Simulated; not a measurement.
**Run report: GaAs, single-point calculation**

- system: GaAs (F-43m, 2 atoms in the cell)
- method: DFT, PBEsol, plane waves, PAW, no spin polarisation

The structure derives from a Materials Project entry. Figures and captions count atoms from 1; the log counts them from 0 in places.

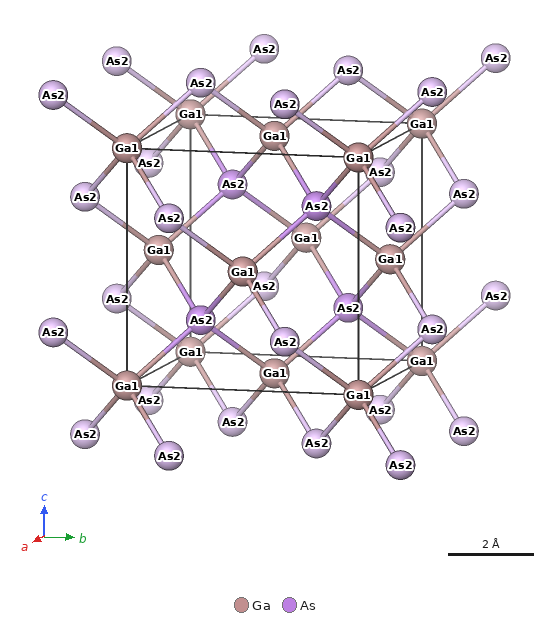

*The structure (ball-and-stick view of the cell 4 times as large as that of the calculation, set on its symmetry axes, seen slightly off an axis; neighbours outside the cell are drawn fainter; atoms are numbered from 1 in the order of the input). An atom can appear more than once, as a periodic image.*

Near neighbours in the periodic cell (some may lie outside the picture): Ga has 4 As at 2.45 Å; As has 4 Ga at 2.45 Å.

### Input
```yaml
crystal:
  lattice:
    - [0.0, 2.8289764069, 2.8289764069]
    - [2.8289764069, 0.0, 2.8289764069]
    - [2.8289764069, 2.8289764069, 0.0]
  atoms:
    - { symbol: Ga, position: [0.0, 0.0, 0.0] }
    - { symbol: As, position: [0.25, 0.25, 0.25] }
  symmetry: { detect: false }
basis:
  ecutwfc: 420
kpoints:
  mp_grid: { grid: [10, 10, 10] }
hamiltonian:
  xc: pbesol
scf:
  occupations: { method: gaussian, width: 0.01 }
output:
  forces: true
  eigenvalues: true
  stress: true
```

Run on 4 threads of Arm Neoverse V1, 24 GiB of memory available, shared host.

Launched with:
```bash
dft run input.yaml --threads 4 --pin off --max-ram 10240MiB --backend cpu --events-out ev --progress --plain --runs-dir out
```

### What the program printed
```
Engine: dft, aarch64-unknown-linux-gnu
Pseudopotentials: kind: paw
Pseudopotential: Ga, paw, valence charge 13, recommended cutoff 420 eV (normal), Ga.paw
Pseudopotential: As, paw, valence charge 15, recommended cutoff 420 eV (normal), As.paw
Functional definition: PBEsol
  exchange = pbesol_x
  correlation = pbesol_c
Crystal: 2 atoms, lattice volume = 45.281 Å³
Basis set: ecut = 420 eV, 893 PW (Γ), exchange–correlation on 54×54×54 points (8 copies of the dense FFT grid, shifted against one another)
Bands: 18, of which v1, the nominal top of the filled ones, is band 14 counted from 1 (13 counted from 0)
Symmetry: 1 space group operations
k-points: 504 of 1000 (time reversal used)
Non-local potential: Ga, projectors of the file, l = 0: 2, l = 1: 2, l = 2: 3, l = 3: 1
Non-local potential: As, projectors of the file, l = 0: 2, l = 1: 2, l = 2: 3, l = 3: 1
PAW form: soft (Blöchl's): semilocal exchange-correlation on the pseudo side does not see the compensation charge
PAW frozen core: Ga, regenerated for the run's functional, and the local potential with it (the file was generated under x = pbe(κ = 0.804, μ = 0.2195149727645171), c = pbe(β = 0.06672455060314922))
PAW frozen core: As, regenerated for the run's functional, and the local potential with it (the file was generated under x = pbe(κ = 0.804, μ = 0.2195149727645171), c = pbe(β = 0.06672455060314922))
PAW one-centre angular grid: Ga, 590 points (default); XC on 64 Gauss nodes
PAW one-centre angular grid: As, 590 points (default); XC on 64 Gauss nodes
Initial density: superposition of atomic densities (neutral atoms: chi_scale 0, normalization atom), corrected by the library's trained network
Initial wavefunctions: pseudopotential atomic-orbital guess
Functional: x = pbesol(κ = 0.804, μ = 0.12345679012345678), c = pbesol(β = 0.046)
SCF iter   1: F=—  HF=-8556.861947 eV  |F-HF|=—  |Δ(HF+E_count)|=         —  Δρ=3.38e-3  dr2=8.24e-3  ethr=1.77e-3  ⟨swp⟩=6.0  Hψ=42677  notcnv=0
preconditioner: auto → none  [insulator: Δε(μ)=0.412 eV  Ē_g=15.389 eV  σ=0.010 eV  W_gap=1.00  n_scr=14 (ndim 8)  ℏωp=23.4 eV  f_vac=0.089  D(μ)=0.00/eV (n_scr^D=0)  ε∞_Penn≈3.3]
SCF iter   2: F=—  HF=-8556.858863 eV  |F-HF|=—  |Δ(HF+E_count)|=   3.08e-3  Δρ=1.17e-3  dr2=5.75e-4  ethr=2.94e-5  ⟨swp⟩=2.2  Hψ=17350  notcnv=0
SCF iter   3: F=—  HF=-8556.858903 eV  |F-HF|=—  |Δ(HF+E_count)|=   4.07e-5  Δρ=4.38e-4  dr2=8.93e-5  ethr=2.05e-6  ⟨swp⟩=2.0  Hψ=15624  notcnv=0
SCF iter   4: F=—  HF=-8556.858905 eV  |F-HF|=—  |Δ(HF+E_count)|=   1.33e-6  Δρ=2.13e-4  dr2=1.27e-5  ethr=3.19e-7  ⟨swp⟩=2.0  Hψ=15322  notcnv=0
SCF iter   5: F=—  HF=-8556.858910 eV  |F-HF|=—  |Δ(HF+E_count)|=   5.67e-6  Δρ=3.71e-5  dr2=3.52e-7  ethr=4.52e-8  ⟨swp⟩=2.0  Hψ=13608  notcnv=0
SCF iter   6: F=-8556.858911 eV  HF=-8556.858911 eV  |F-HF|=5.77e-10  |Δ(HF+E_count)|=   3.37e-7  Δρ=3.55e-6  dr2=3.85e-9  ethr=3.57e-10  ⟨swp⟩=5.0  Hψ=39464  notcnv=0
SCF 1 converged in 6 iterations: F = -8556.858911 eV  dr2 = 3.85e-9
  greatest PAW one-centre occupation: 0.999 electrons in one spin orbital (limit 2), on the As atom at site 1 (counted from 0), in its partial waves of l = 2
SCF converged after 6 iterations
Free energy (F): -8556.858911 eV
Harris-Foulkes:  -8556.858911 eV  (|F-HF|=5.77e-10)
Internal energy: -8556.858911 eV  (E = F + TS)
E sigma→0 (E₀):  -8556.858911 eV
Fermi energy:    8.231680 eV
--- Per-component energies (eV) ---
  E_band       = -316.974096
  E_kinetic    = 219.360462
  E_local      = -3922.108955  (includes V_loc(G=0)·N_el)
  E_nonlocal   = -242.303968
  E_hartree    = 1973.017475
  E_xc         = -147.231788
  E_vxc        = -137.416444  (∫ρ·V_xc dr)
  E_paw        = -3742.722125  (= ΣΔE_a)
  E_vpaw       = -180.543433  (= ΣTr[D̂ρ^β])
  E_aug_tail   = -0.000137  (compensation charges beyond the density's cutoff)
  E_ewald      = -2696.699281
  E_core_change = 1.829407  (= ΣΔE_core)
  E_smearing   = -0.000000  (= −TS)
  E_closure    = 0.000000  (closes the sum)
  Σ components = -8556.858911   (vs F -8556.858911, Δ=0.00e0)
--- Forces (eV/Å), atoms counted from 1 ---
  atom   1  Ga     0.00000002     0.00000003     0.00000001
  atom   2  As     0.00000001     0.00000003    -0.00000003
  max |Σ_I F_I| component: 5.79e-8 eV/Å
--- Stress (GPa, compression-positive) ---
        0.040343       0.000000      -0.000000
        0.000000       0.040343      -0.000000
       -0.000000      -0.000000       0.040343
  P = ⅓ Tr σ = 0.0403 GPa (0.403 kbar)
--- Band table (eV; the first three rows and the last of 504) ---
  k-point 0: bands = ["-27.1482", "-27.1482", "-27.1482", "-27.1383", "-27.1383", "-6.7600", "-6.7600", "-6.7600", "-6.6811", "-6.6811", "-4.7173", "8.0189", "8.0189", "8.0189", "8.4442", "11.7192", "11.7193", "11.7193"]
  k-point 1: bands = ["-27.1482", "-27.1481", "-27.1481", "-27.1383", "-27.1383", "-6.7691", "-6.7576", "-6.7576", "-6.6813", "-6.6813", "-4.5996", "6.4793", "7.8596", "7.8596", "9.4331", "11.9533", "11.9552", "11.9552"]
  k-point 2: bands = ["-27.1481", "-27.1479", "-27.1479", "-27.1382", "-27.1382", "-6.7912", "-6.7519", "-6.7519", "-6.6813", "-6.6813", "-4.2618", "4.6976", "7.5164", "7.5164", "9.5338", "12.4144", "12.4144", "13.0994"]
  k-point 503: bands = ["-27.1480", "-27.1474", "-27.1474", "-27.1381", "-27.1381", "-6.8411", "-6.7405", "-6.7405", "-6.6774", "-6.6774", "-2.9517", "1.3610", "6.8770", "6.8770", "8.9417", "12.6121", "12.6121", "15.6027"]
```

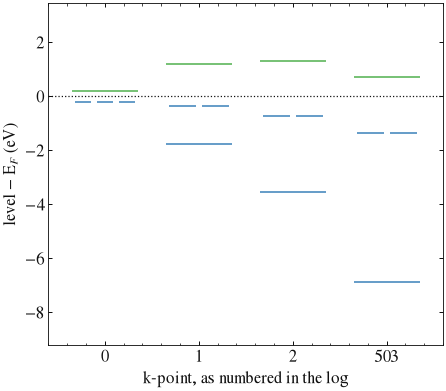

*Kohn–Sham levels near the Fermi level (dotted) at the few k-points that the log prints; levels within 0.02 eV of each other stand side by side.*

Among these points the highest filled and lowest empty levels are 0.43 eV apart, which is the gap on the mesh.

### Key numbers

| quantity | value |
| --- | --- |
| outcome | converged |
| space group (tolerance 0.01 Å) | F-43m (216) |
| electrons treated | 28 |
| free energy | −8556.8589 eV |
| Fermi energy | 8.232 eV |
| gap on the k-point mesh | 0.43 eV |
| pressure | 0.04 GPa |
| largest force (length of the vector) | under 0.001 eV/Å |
| wall time | 10 s (CPU time 40 s) |
| peak memory | 0.69 GiB |

Settings chosen away from the usual ones: crystal.symmetry set to {"detect": false}.
